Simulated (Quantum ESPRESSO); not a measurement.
# Co: fixed-moment calculation

Cobalt (Co), hexagonal, space group P6₃/mmc (No. 194), with a = 2.507 Å and c = 4.070 Å. The total spin moment was held at a series of values (the cell holds 2 atoms), calculated in Quantum ESPRESSO with the PBE functional (a plane-wave cutoff of 544 eV and 12 × 12 × 12 k-points). The second plot shows the slope dE/dM, which is the magnetic field needed to hold each moment. Energies count from the state without a moment.

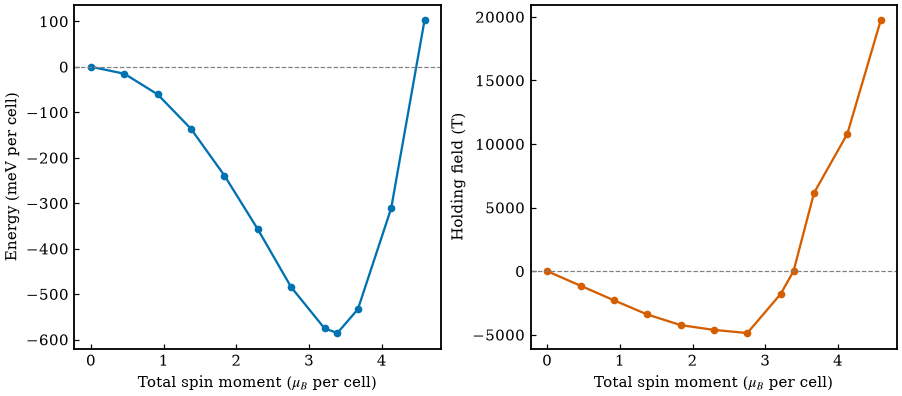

The curve falls from the start: without spin the crystal is unstable towards a moment, as by Stoner's criterion. A run with a free moment settles at 3.39 μB per cell, where the slope vanishes. The lowest point of the curve is 586 meV below the state without spin. Holding 4.59 μB would take about 20000 T, far more than any laboratory magnet gives. The real crystal is a ferromagnet.

Measured cost of this study's runs, whether or not they are used above (Quantum ESPRESSO's pw.x, SCF, PBE, spin-polarised, Co, 2 atoms, k-mesh 12×12×12, cutoff 544.2 eV): 12 runs, 20 to 23 s each, on 2 MPI ranks of Arm Neoverse V2, shared host.

[This study's Quantum ESPRESSO runs used version 7.5.]
